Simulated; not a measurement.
# LiF (Fm-3m): As_F, q = 0

How does the lattice of LiF (Fm-3m) respond to As_F at charge 0, and which states lie at the filling edge? The model is a cell of 54 host atoms with 1 F taken out and 1 As put in.

Main program and level: unnamed code; plane-wave PAW DFT, PBEsol; relaxation and single points of a defect supercell.

## 1. The starting structure

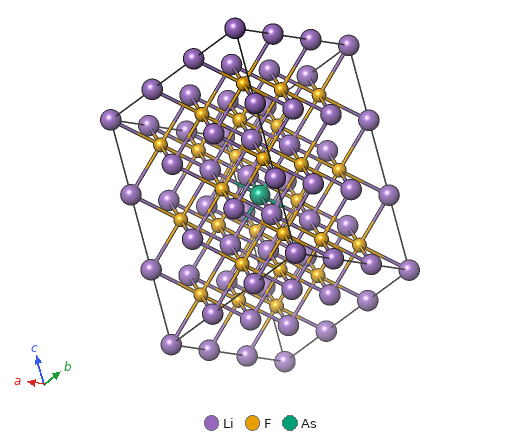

The starting structure, seen slightly off an axis (lithium purple, fluorine orange, arsenic teal). Bonds to atoms that aren't drawn are left out. Some periodic images of atoms are drawn too.

The cell holds 54 atoms: 27 Li, 26 F and 1 As. Cell: a = 8.499 Å, b = 8.499 Å, c = 8.499 Å, α = 60.0°, β = 60.0°, γ = 60.0°. It derives from LiF (space group Fm-3m). Nearest the centre at fractional (0.500, 0.500, 0.500): As28 at 0.00 Å, Li29 at 2.00 Å, Li35 at 2.00 Å, Li51 at 2.00 Å, Li47 at 2.00 Å, Li45 at 2.00 Å, Li33 at 2.00 Å, F12 at 2.83 Å.

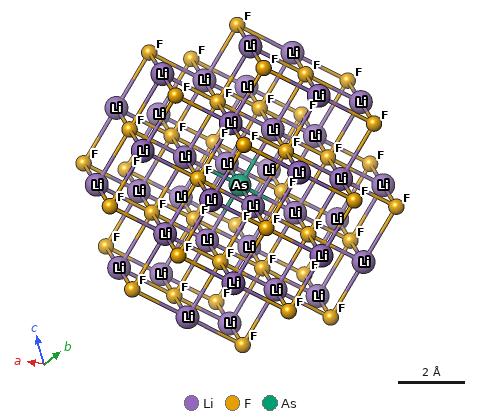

The atoms within 5 Å of the centre.

Coordinates:

```xyz
54
Lattice="0.0000 6.0099 6.0099 6.0099 0.0000 6.0099 6.0099 6.0099 0.0000" Properties=species:S:1:pos:R:3 pbc="T T T"
Li    0.0000    0.0000    0.0000
F     2.0033    2.0033    2.0033
Li    2.0033    2.0033    0.0000
F     4.0066    4.0066    2.0033
Li    4.0066    4.0066    0.0000
F     6.0099    6.0099    2.0033
Li    2.0033    0.0000    2.0033
F     4.0066    2.0033    4.0066
Li    4.0066    2.0033    2.0033
F     6.0099    4.0066    4.0066
Li    6.0099    4.0066    2.0033
F     8.0132    6.0099    4.0066
Li    4.0066    0.0000    4.0066
F     6.0099    2.0033    6.0099
Li    6.0099    2.0033    4.0066
F     8.0132    4.0066    6.0099
Li    8.0132    4.0066    4.0066
F    10.0165    6.0099    6.0099
Li    0.0000    2.0033    2.0033
F     2.0033    4.0066    4.0066
Li    2.0033    4.0066    2.0033
F     4.0066    6.0099    4.0066
Li    4.0066    6.0099    2.0033
F     6.0099    8.0132    4.0066
Li    2.0033    2.0033    4.0066
F     4.0066    4.0066    6.0099
Li    4.0066    4.0066    4.0066
As    6.0099    6.0099    6.0099
Li    6.0099    6.0099    4.0066
F     8.0132    8.0132    6.0099
Li    4.0066    2.0033    6.0099
F     6.0099    4.0066    8.0132
Li    6.0099    4.0066    6.0099
F     8.0132    6.0099    8.0132
Li    8.0132    6.0099    6.0099
F    10.0165    8.0132    8.0132
Li    0.0000    4.0066    4.0066
F     2.0033    6.0099    6.0099
Li    2.0033    6.0099    4.0066
F     4.0066    8.0132    6.0099
Li    4.0066    8.0132    4.0066
F     6.0099   10.0165    6.0099
Li    2.0033    4.0066    6.0099
F     4.0066    6.0099    8.0132
Li    4.0066    6.0099    6.0099
F     6.0099    8.0132    8.0132
Li    6.0099    8.0132    6.0099
F     8.0132   10.0165    8.0132
Li    4.0066    4.0066    8.0132
F     6.0099    6.0099   10.0165
Li    6.0099    6.0099    8.0132
F     8.0132    8.0132   10.0165
Li    8.0132    8.0132    8.0132
F    10.0165   10.0165   10.0165
```

Screening for the image-charge correction: ε∞ = 2.09, ε0 = 9.46, from a response run on this crystal (DFPT, PBEsol) at that run's own cell.

The cell's shortest repeat is 8.5 Å.

## 2. Relaxing the atoms, PBEsol

Each atom starts 0.05 Å or so off its site in a random direction: a symmetric start keeps its symmetry, and would miss off-centre moves and Jahn–Teller distortions. Forces are taken at one point at (¼, ¼, ¼).

A first try with fixed occupations did not converge (60 cycles in all, 12 s). This run has a Fermi–Dirac width of 0.01 eV.

q0.relax_smeared/input.yaml reads:

```yaml
crystal:
  lattice:
    - [0.0, 2.00329385, 2.00329385]
    - [2.00329385, 0.0, 2.00329385]
    - [2.00329385, 2.00329385, 0.0]
  atoms:
    - { symbol: Li, position: [0.0, 0.0, 0.0] }
    - { symbol: F, position: [0.5, 0.5, 0.5] }
  supercell: [3, 3, 3]
  defects: [{ substitution: { at: 27, symbol: As } }]
basis:
  ecutwfc: 420
  xc_grid: 2
hamiltonian:
  xc: pbesol
  pseudopotentials: { kind: paw, paw: { folder: soft_1 }, xc_functional: pbe }
kpoints:
  mp_grid: { grid: [1, 1, 1], shift: [0.25, 0.25, 0.25] }
scf:
  occupations: { method: fermi_dirac, width: 0.01 }
  max_iter: 60
output:
  forces: true
  charged_corrections: { epsilon: 2.09, static_epsilon: 9.46 }
relax:
  f_tol: 0.02
  max_steps: 80
  random_displacement: { amplitude: 0.05, seed: 4797 }
checkpoint:
  write: "../q0.relax_smeared.run"
  compress: false
  write_wavefunctions: true
  write_every: 100000
```

On the command line:

```
$ dft run input.yaml --threads 4 --pin off --max-ram 7536MiB --backend cpu --events-out ev --progress --plain --runs-dir out
```

Numbers of over 12 decimals in the logs are rounded to 6 here.

The program printed:

```text
[... repeated set-up lines and file paths are left out, and long positions are rounded to six places ...]
Engine: dft, aarch64-unknown-linux-gnu
Pseudopotentials: kind: paw
Pseudopotential: Li, paw, valence charge 3, recommended cutoff 420 eV (normal), soft_1/Li.paw
Pseudopotential: F, paw, valence charge 7, recommended cutoff 420 eV (normal), soft_1/F.paw
Pseudopotential: As, paw, valence charge 15, recommended cutoff 420 eV (normal), soft_1/As.paw
Functional definition: PBEsol
  exchange = pbesol_x
  correlation = pbesol_c
Crystal: 54 atoms, lattice volume = 434.138 Å³
Basis set: ecut = 420 eV, 8441 PW (Γ), exchange–correlation on 120×120×120 points (8 copies of the dense FFT grid, shifted against one another)
Bands: 193, of which v1, the nominal top of the filled ones, is band 139 counted from 1 (138 counted from 0)
Symmetry: 1 space group operations
k-points: 1
Non-local potential: Li, projectors of the file, l = 0: 3, l = 1: 2, l = 2: 1
Non-local potential: F, projectors of the file, l = 0: 2, l = 1: 2, l = 2: 1
Non-local potential: As, projectors of the file, l = 0: 2, l = 1: 2, l = 2: 3, l = 3: 1
PAW form: soft (Blöchl's): semilocal exchange-correlation on the pseudo side does not see the compensation charge
PAW frozen core: F, regenerated for the run's functional, and the local potential with it (the file was generated under x = pbe(κ = 0.804, μ = 0.219515), c = pbe(β = 0.066725))
PAW frozen core: As, regenerated for the run's functional, and the local potential with it (the file was generated under x = pbe(κ = 0.804, μ = 0.219515), c = pbe(β = 0.066725))
PAW one-centre angular grid: Li, 110 points (default); XC on 64 Gauss nodes
PAW one-centre angular grid: F, 110 points (default); XC on 64 Gauss nodes
PAW one-centre angular grid: As, 590 points (default); XC on 64 Gauss nodes
Initial density: superposition of atomic densities (chi_scale 0.1, normalization cell, long waves 5 % of neutral atoms (reshape's long-wave potential 1.05 eV rms, cloud 1.85 Å wide))
Initial wavefunctions: pseudopotential atomic-orbital guess
Functional: x = pbesol(κ = 0.804, μ = 0.123457), c = pbesol(β = 0.046)
SCF iter   1: F=—  HF=-31205.260655 eV  |F-HF|=—  |Δ(HF+E_count)|=         —  Δρ=1.15e-1  dr2=1.18e2  ethr=3.10e-3  ⟨swp⟩=5.0  Hψ=802  notcnv=0  defer=34
preconditioner: auto → Resta (q_TF=auto, 2.533 Å⁻¹)  ε∞=3.0  [insulator: Δε(μ)=0.041 eV  Ē_g=18.279 eV  σ=0.010 eV  W_gap=0.78  n_scr=112 (ndim 8)  ℏωp=26.1 eV  f_vac=0.000  D(μ)=39.91/eV (n_scr^D=530)  ε∞_Penn≈3.0]
SCF iter   2: F=—  HF=-31179.556028 eV  |F-HF|=—  |Δ(HF+E_count)|=    2.57e1  Δρ=4.59e-2  dr2=1.23e1  ethr=3.10e-3  ⟨swp⟩=3.0  Hψ=353  notcnv=0  defer=45
SCF iter   3: F=—  HF=-31177.708375 eV  |F-HF|=—  |Δ(HF+E_count)|=    1.85e0  Δρ=3.09e-2  dr2=4.18e0  ethr=3.10e-3  ⟨swp⟩=2.0  Hψ=343  notcnv=0  defer=45
SCF iter   4: F=—  HF=-31177.186819 eV  |F-HF|=—  |Δ(HF+E_count)|=   5.22e-1  Δρ=2.61e-2  dr2=3.03e0  ethr=1.50e-3  ⟨swp⟩=2.0  Hψ=233  notcnv=0  defer=45
SCF iter   5: F=—  HF=-31177.088386 eV  |F-HF|=—  |Δ(HF+E_count)|=   9.84e-2  Δρ=1.88e-2  dr2=1.69e0  ethr=1.09e-3  ⟨swp⟩=2.0  Hψ=226  notcnv=0  defer=45
SCF iter   6: F=—  HF=-31176.996619 eV  |F-HF|=—  |Δ(HF+E_count)|=   9.18e-2  Δρ=1.90e-2  dr2=1.71e0  ethr=6.10e-4  ⟨swp⟩=3.0  Hψ=243  notcnv=0  defer=45
SCF iter   7: F=—  HF=-31176.981222 eV  |F-HF|=—  |Δ(HF+E_count)|=   1.54e-2  Δρ=1.63e-2  dr2=1.26e0  ethr=6.10e-4  ⟨swp⟩=2.0  Hψ=226  notcnv=0  defer=45
SCF iter   8: F=—  HF=-31176.967364 eV  |F-HF|=—  |Δ(HF+E_count)|=   1.39e-2  Δρ=1.63e-2  dr2=1.28e0  ethr=4.54e-4  ⟨swp⟩=1.0  Hψ=148  notcnv=0  defer=45
SCF iter   9: F=—  HF=-31176.988574 eV  |F-HF|=—  |Δ(HF+E_count)|=   2.12e-2  Δρ=2.09e-2  dr2=2.14e0  ethr=4.54e-4  ⟨swp⟩=1.0  Hψ=148  notcnv=0  defer=45
SCF iter  10: F=—  HF=-31176.910429 eV  |F-HF|=—  |Δ(HF+E_count)|=   7.81e-2  Δρ=1.12e-2  dr2=5.92e-1  ethr=4.54e-4  ⟨swp⟩=3.0  Hψ=155  notcnv=0  defer=45
SCF iter  11: F=—  HF=-31176.939060 eV  |F-HF|=—  |Δ(HF+E_count)|=   2.86e-2  Δρ=1.53e-2  dr2=1.14e0  ethr=2.13e-4  ⟨swp⟩=1.0  Hψ=148  notcnv=0  defer=45
SCF iter  12: F=—  HF=-31176.910406 eV  |F-HF|=—  |Δ(HF+E_count)|=   2.87e-2  Δρ=6.26e-3  dr2=1.97e-1  ethr=2.13e-4  ⟨swp⟩=1.0  Hψ=222  notcnv=0  defer=45
SCF iter  13: F=—  HF=-31176.900964 eV  |F-HF|=—  |Δ(HF+E_count)|=   9.44e-3  Δρ=7.69e-3  dr2=2.86e-1  ethr=7.07e-5  ⟨swp⟩=1.0  Hψ=148  notcnv=0  defer=45
SCF iter  14: F=—  HF=-31176.898132 eV  |F-HF|=—  |Δ(HF+E_count)|=   2.83e-3  Δρ=5.49e-3  dr2=1.44e-1  ethr=7.07e-5  ⟨swp⟩=1.0  Hψ=148  notcnv=0  defer=45
SCF iter  15: F=—  HF=-31176.895450 eV  |F-HF|=—  |Δ(HF+E_count)|=   2.68e-3  Δρ=1.62e-3  dr2=1.24e-2  ethr=5.17e-5  ⟨swp⟩=1.0  Hψ=148  notcnv=0  defer=45
SCF iter  16: F=—  HF=-31176.895285 eV  |F-HF|=—  |Δ(HF+E_count)|=   1.65e-4  Δρ=9.64e-4  dr2=4.59e-3  ethr=4.46e-6  ⟨swp⟩=2.0  Hψ=151  notcnv=0  defer=45
SCF iter  17: F=—  HF=-31176.895690 eV  |F-HF|=—  |Δ(HF+E_count)|=   4.05e-4  Δρ=1.17e-3  dr2=6.72e-3  ethr=1.65e-6  ⟨swp⟩=1.0  Hψ=148  notcnv=0  defer=45
SCF iter  18: F=—  HF=-31176.895641 eV  |F-HF|=—  |Δ(HF+E_count)|=   4.94e-5  Δρ=8.49e-4  dr2=3.52e-3  ethr=1.65e-6  ⟨swp⟩=1.0  Hψ=148  notcnv=0  defer=45
SCF iter  19: F=—  HF=-31176.895573 eV  |F-HF|=—  |Δ(HF+E_count)|=   6.79e-5  Δρ=3.81e-4  dr2=7.07e-4  ethr=1.27e-6  ⟨swp⟩=1.0  Hψ=148  notcnv=0  defer=45
SCF iter  20: F=—  HF=-31176.895563 eV  |F-HF|=—  |Δ(HF+E_count)|=   9.75e-6  Δρ=2.42e-4  dr2=2.89e-4  ethr=2.54e-7  ⟨swp⟩=1.0  Hψ=148  notcnv=0  defer=45
SCF iter  21: F=—  HF=-31176.895558 eV  |F-HF|=—  |Δ(HF+E_count)|=   5.84e-6  Δρ=1.06e-4  dr2=5.31e-5  ethr=1.04e-7  ⟨swp⟩=1.0  Hψ=148  notcnv=0  defer=45
SCF iter  22: F=-31176.895556 eV  HF=-31176.895556 eV  |F-HF|=2.57e-7  |Δ(HF+E_count)|=   1.06e-6  Δρ=7.90e-6  dr2=3.52e-7  ethr=3.60e-9  ⟨swp⟩=2.0  Hψ=458  notcnv=0
SCF 1 converged in 22 iterations: F = -31176.895556 eV  dr2 = 3.52e-7
  greatest PAW one-centre occupation: 1.000 electrons in one spin orbital (limit 2), on the Li atom at site 44 (counted from 0), in its partial waves of l = 0
relax step   1: F+E_penalty+E_count = -31176.89555622 eV  Δ(F+E_penalty+E_count) = +0.000e0 eV  max|allowed force component| = 3.891e0 eV/Å  Δτ_max = 0.0000 Å  (22 SCF iters, dr2 threshold 1.00e-5 eV, accepted)
[... the SCF cycles and remarks between the steps are left out from here to the last step ...]
relax step   2: F+E_penalty+E_count = -31178.96927923 eV  Δ(F+E_penalty+E_count) = -2.074e0 eV  max|allowed force component| = 2.142e0 eV/Å  Δτ_max = 0.1283 Å  (21 SCF iters, dr2 threshold 1.00e-4 eV, accepted)
relax step   3: F+E_penalty+E_count = -31180.19227128 eV  Δ(F+E_penalty+E_count) = -1.223e0 eV  max|allowed force component| = 4.310e-1 eV/Å  Δτ_max = 0.2000 Å  (14 SCF iters, dr2 threshold 1.00e-4 eV, accepted)
relax step   4: F+E_penalty+E_count = -31180.20694996 eV  Δ(F+E_penalty+E_count) = -1.468e-2 eV  max|allowed force component| = 2.512e-1 eV/Å  Δτ_max = 0.0820 Å  (18 SCF iters, dr2 threshold 1.16e-5 eV, accepted)
relax step   5: F+E_penalty+E_count = -31180.10214808 eV  Δ(F+E_penalty+E_count) = +1.048e-1 eV  max|allowed force component| = 2.530e-1 eV/Å  Δτ_max = 0.1922 Å  (14 SCF iters, dr2 threshold 3.94e-6 eV, rejected (line search))
relax step   6: F+E_penalty+E_count = -31180.24617049 eV  Δ(F+E_penalty+E_count) = -3.922e-2 eV  max|allowed force component| = 4.807e-2 eV/Å  Δτ_max = 0.0420 Å  (19 SCF iters, accepted)
SCF iter   1: F=—  HF=-31180.265245 eV  |F-HF|=—  |Δ(HF+E_count)|=         —  Δρ=1.16e-2  dr2=6.74e-1  ethr=6.71e-4  ⟨swp⟩=4.0  Hψ=396  notcnv=0  defer=26
SCF iter   2: F=—  HF=-31180.507804 eV  |F-HF|=—  |Δ(HF+E_count)|=   2.43e-1  Δρ=1.91e-2  dr2=1.77e0  ethr=2.43e-4  ⟨swp⟩=2.0  Hψ=309  notcnv=0  defer=45  recentre
SCF iter   3: F=—  HF=-31180.290393 eV  |F-HF|=—  |Δ(HF+E_count)|=   2.17e-1  Δρ=1.47e-2  dr2=1.08e0  ethr=2.43e-4  ⟨swp⟩=2.0  Hψ=235  notcnv=0  defer=45
SCF iter   4: F=—  HF=-31180.249946 eV  |F-HF|=—  |Δ(HF+E_count)|=   4.04e-2  Δρ=1.77e-3  dr2=1.02e-2  ethr=2.43e-4  ⟨swp⟩=1.0  Hψ=148  notcnv=0  defer=45
SCF iter   5: F=—  HF=-31180.272597 eV  |F-HF|=—  |Δ(HF+E_count)|=   2.27e-2  Δρ=1.21e-2  dr2=7.57e-1  ethr=3.67e-6  ⟨swp⟩=2.0  Hψ=238  notcnv=0  defer=45
SCF iter   6: F=—  HF=-31180.263902 eV  |F-HF|=—  |Δ(HF+E_count)|=   8.70e-3  Δρ=1.03e-2  dr2=5.40e-1  ethr=3.67e-6  ⟨swp⟩=2.0  Hψ=303  notcnv=0  defer=45
SCF iter   7: F=—  HF=-31180.257406 eV  |F-HF|=—  |Δ(HF+E_count)|=   6.50e-3  Δρ=7.82e-3  dr2=3.15e-1  ethr=3.67e-6  ⟨swp⟩=2.0  Hψ=228  notcnv=0  defer=45
SCF iter   8: F=—  HF=-31180.251238 eV  |F-HF|=—  |Δ(HF+E_count)|=   6.17e-3  Δρ=2.38e-3  dr2=2.97e-2  ethr=3.67e-6  ⟨swp⟩=2.0  Hψ=149  notcnv=0  defer=45
SCF iter   9: F=—  HF=-31180.260887 eV  |F-HF|=—  |Δ(HF+E_count)|=   9.65e-3  Δρ=9.30e-3  dr2=4.42e-1  ethr=3.67e-6  ⟨swp⟩=2.0  Hψ=230  notcnv=0  defer=45  recentre
SCF iter  10: F=—  HF=-31180.250747 eV  |F-HF|=—  |Δ(HF+E_count)|=   1.01e-2  Δρ=8.45e-4  dr2=3.55e-3  ethr=3.67e-6  ⟨swp⟩=2.0  Hψ=234  notcnv=0  defer=45
SCF iter  11: F=—  HF=-31180.250650 eV  |F-HF|=—  |Δ(HF+E_count)|=   9.73e-5  Δρ=1.60e-4  dr2=1.60e-4  ethr=1.28e-6  ⟨swp⟩=1.0  Hψ=148  notcnv=0  defer=45
SCF iter  12: F=—  HF=-31180.250621 eV  |F-HF|=—  |Δ(HF+E_count)|=   2.95e-5  Δρ=7.83e-5  dr2=3.90e-5  ethr=5.76e-8  ⟨swp⟩=1.0  Hψ=148  notcnv=0  defer=45
SCF iter  13: F=—  HF=-31180.250931 eV  |F-HF|=—  |Δ(HF+E_count)|=   3.10e-4  Δρ=7.32e-5  dr2=2.55e-5  ethr=1.40e-8  ⟨swp⟩=1.0  Hψ=148  notcnv=0  defer=45
SCF iter  14: F=—  HF=-31180.250930 eV  |F-HF|=—  |Δ(HF+E_count)|=   1.77e-7  Δρ=5.56e-5  dr2=1.56e-5  ethr=9.17e-9  ⟨swp⟩=1.0  Hψ=148  notcnv=0  defer=45
SCF iter  15: F=—  HF=-31180.250930 eV  |F-HF|=—  |Δ(HF+E_count)|=   4.46e-7  Δρ=1.80e-5  dr2=1.79e-6  ethr=5.60e-9  ⟨swp⟩=1.0  Hψ=148  notcnv=0  defer=45
SCF iter  16: F=—  HF=-31180.250930 eV  |F-HF|=—  |Δ(HF+E_count)|=   5.79e-8  Δρ=8.56e-6  dr2=4.30e-7  ethr=6.43e-10  ⟨swp⟩=1.0  Hψ=148  notcnv=0  defer=45
SCF iter  17: F=—  HF=-31180.250930 eV  |F-HF|=—  |Δ(HF+E_count)|=   1.00e-8  Δρ=7.01e-6  dr2=2.57e-7  ethr=1.55e-10  ⟨swp⟩=1.0  Hψ=148  notcnv=0  defer=45
SCF iter  18: F=-31180.250930 eV  HF=-31180.250930 eV  |F-HF|=4.98e-9  |Δ(HF+E_count)|=   5.61e-9  Δρ=1.18e-6  dr2=7.33e-9  ethr=3.60e-11  ⟨swp⟩=2.0  Hψ=456  notcnv=0
SCF 7 converged in 18 iterations: F = -31180.250930 eV  dr2 = 7.33e-9
relax step   7: F+E_penalty+E_count = -31180.25092997 eV  Δ(F+E_penalty+E_count) = -4.759e-3 eV  max|allowed force component| = 1.524e-2 eV/Å  Δτ_max = 0.0350 Å  (18 SCF iters, accepted)
NSCF: frozen V_eff on 1 k-points
the band table was solved once a step of the walk had ended and its energy, with any forces and stress, was formed, with the checks that follow a solve (843 applications of the Hamiltonian). They found nothing against the state; [...]
SCF converged after 18 iterations
Free energy (F): -31180.250930 eV
Harris-Foulkes:  -31180.250930 eV  (|F-HF|=4.98e-9)
Internal energy: -31180.223207 eV  (E = F + TS)
E sigma→0 (E₀):  -31180.237069 eV
Entropy (-TS):   -0.027722 eV (-0.513 meV/atom)
Fermi energy:    5.995000 eV
--- Per-component energies (eV) ---
  E_band       = -3268.824117
  E_kinetic    = 5741.626146
  E_local      = -18675.064999  (includes V_loc(G=0)·N_el)
  E_nonlocal   = 1363.868833
  E_hartree    = 6865.247701
  E_xc         = -2316.200148
  E_vxc        = -2975.838881  (∫ρ·V_xc dr)
  E_paw        = -7738.171618  (= ΣΔE_a)
  E_vpaw       = -2453.937136  (= ΣTr[D̂ρ^β])
  E_aug_tail   = 0.025653  (compensation charges beyond the density's cutoff)
  E_ewald      = -16423.624713
  E_core_change = 2.069939  (= ΣΔE_core)
  E_smearing   = -0.027722  (= −TS)
  E_closure    = -0.000000  (closes the sum)
  Σ components = -31180.250930   (vs F -31180.250930, Δ=0.00e0)
--- Forces (eV/Å), atoms counted from 1 ---
  atom   1  Li    -0.00098176     0.00025698    -0.00131723
  atom   2  F      0.00051540    -0.00264426     0.00082840
  [... 7 atoms left out ...]
  atom  10  F     -0.00618198     0.00924797     0.00988256
  [... 13 atoms left out ...]
  atom  24  F      0.00202256     0.01096730    -0.00952295
  [... 3 atoms left out ...]
  atom  28  As     0.00085655    -0.00083287     0.00213135
  atom  29  Li     0.00937861     0.01143125     0.00991426
  [... 2 atoms left out ...]
  atom  32  F     -0.00112583    -0.00924761     0.00925696
  atom  33  Li     0.01399893     0.01394680     0.01205754
  [... 1 atom left out ...]
  atom  35  Li    -0.01187565    -0.01524409    -0.00933843
  [... 9 atoms left out ...]
  atom  45  Li     0.01156623     0.01141664     0.00894857
  [... 1 atom left out ...]
  atom  47  Li    -0.01378446    -0.01509954    -0.01201968
  [... 3 atoms left out ...]
  atom  51  Li    -0.00948007    -0.01397686    -0.01177109
  [... 3 atoms left out ...]
  max |Σ_I F_I| component: 4.95e-6 eV/Å
--- Band table (eV) ---
  k-point 0: bands = ["-38.7475", "-38.7274", "-38.7172", "-38.6998", [... 185 left out ...] "18.5553", "18.8021", "19.1030", "19.1089"]
--- Relaxed structure (7 steps of the walk, 6 accepted, 0 SCFs on fresh bases) ---
  F+E_penalty+E_count = -31180.25092997 eV   max|allowed force component| = 1.524e-2 eV/Å
  atoms:
    - { symbol: Li, position: [0.000487, -0.000626, 0.000404] }
    - { symbol: F, position: [0.166340, 0.165026, 0.166342] }
    [... 7 atoms left out ...]
    - { symbol: F, position: [0.153085, 0.497980, 0.499112] }
    [... 13 atoms left out ...]
    - { symbol: F, position: [0.500417, 0.159982, 0.839784] }
    [... 3 atoms left out ...]
    - { symbol: As, position: [0.500484, 0.499331, 0.500485] }
    - { symbol: Li, position: [0.310165, 0.309704, 0.672509] }
    [... 2 atoms left out ...]
    - { symbol: F, position: [0.500491, 0.838782, 0.160939] }
    - { symbol: Li, position: [0.310786, 0.670721, 0.310159] }
    [... 1 atom left out ...]
    - { symbol: Li, position: [0.328674, 0.688859, 0.690963] }
    [... 9 atoms left out ...]
    - { symbol: Li, position: [0.672531, 0.309849, 0.309929] }
    [... 1 atom left out ...]
    - { symbol: Li, position: [0.690380, 0.328025, 0.690626] }
    [... 3 atoms left out ...]
    - { symbol: Li, position: [0.690927, 0.688937, 0.328390] }
    [... 3 atoms left out ...]
```

Elapsed: 38 s, on 4 threads of Arm Neoverse V2, shared host; peak memory 0.84 GiB.

(Continued in part 2 of 2.)

[Logs are printed without paths, hosts, clocks, repeated set-up lines and the standing remarks that a program may print on its own settings, such as how far it seeks lower states.]

[Hosts, paths, dates, database ids (printed as entryN), source tags and the programs' standing remarks are cut or masked in the printed files.]

[A defect's name tells the site on which it was built; relaxed atoms can leave that site.]

[For some hosts the program warned that the k-mesh of the response run may be too coarse for force constants and the static dielectric constant; such warnings are not shown here.]
